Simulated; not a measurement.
# CuNi₃: which moments are parallel?

CuNi₃ (space group I4/mmm, No. 139). Collinear spins, PBEsol. Arrows show the moments; their direction in space is only a way to draw them. Other atoms are drawn small. Thin lines mark a cell that repeats in the calculation.

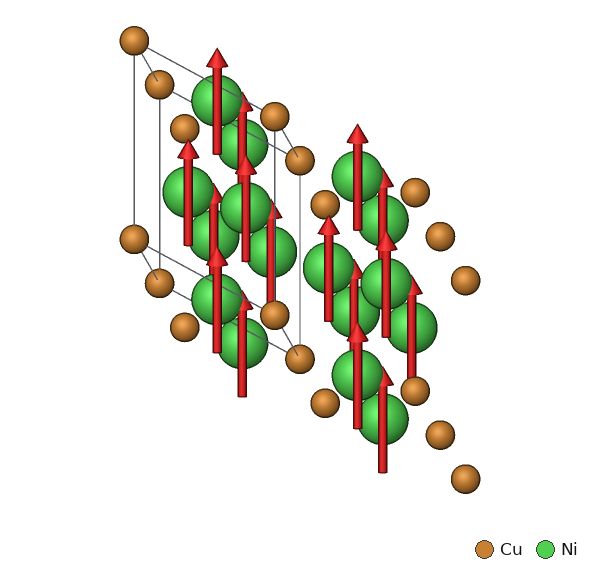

The Ni atoms carry 0.51 μB each, as the program attributes them to the atoms. All Ni moments point the same way: the order is ferromagnetic. Whether this order is the lowest in energy takes runs of other orders to tell.

Cost of the run (SCF, PBEsol, spin-polarised, CuNi3, 4 atoms, k-mesh 16×16×16, cutoff 420 eV): 34 s of wall time on 4 threads of Arm Neoverse V2, shared host.
